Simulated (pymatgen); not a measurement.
# X-ray and neutron powder patterns of BiSb

BiSb (space group R3m, No. 160), with a = 4.453 Å and c = 11.925 Å (computed by DFT). Both patterns were computed from this one structure by kinematic theory, for Cu Kα radiation (1.5418 Å) and neutrons of 2.52 Å (nuclear scattering alone). The axis Q = 4π sin θ/λ doesn’t depend on the wavelength, so lines of the same planes stand at the same place.

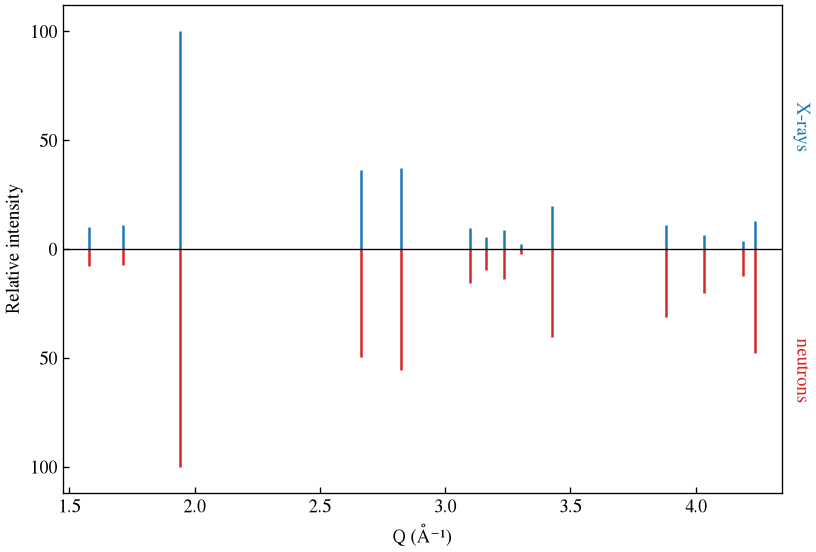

(012), at d = 3.238 Å, is the strongest line with both in the range shown. (116) goes from 13 % with X-rays to 48 % with neutrons. X-rays scatter from electrons, so Bi with 83 of them outweighs Sb with 51, and the atoms' scattering falls off towards high Q. Neutrons scatter from nuclei, without such a fall-off, and with scattering lengths that have nothing to do with the number of electrons: 8.5 fm for Bi and 5.6 fm for Sb. The X-ray pattern was computed with B factors of 0.3 to 0.4 Å², the neutron pattern with the atoms at rest. Both patterns are scaled to their strongest line in the range shown; lines under about 0.5 % are missing. Whether BiSb takes this structure at room conditions isn't tested here.

Run times and hardware (pymatgen, BiSb), all on 1 thread of Arm Neoverse N1, shared host:

| run | wall time |
| --- | --- |
| X-ray powder pattern | 1.9 s |
| neutron powder pattern | 1.9 s |
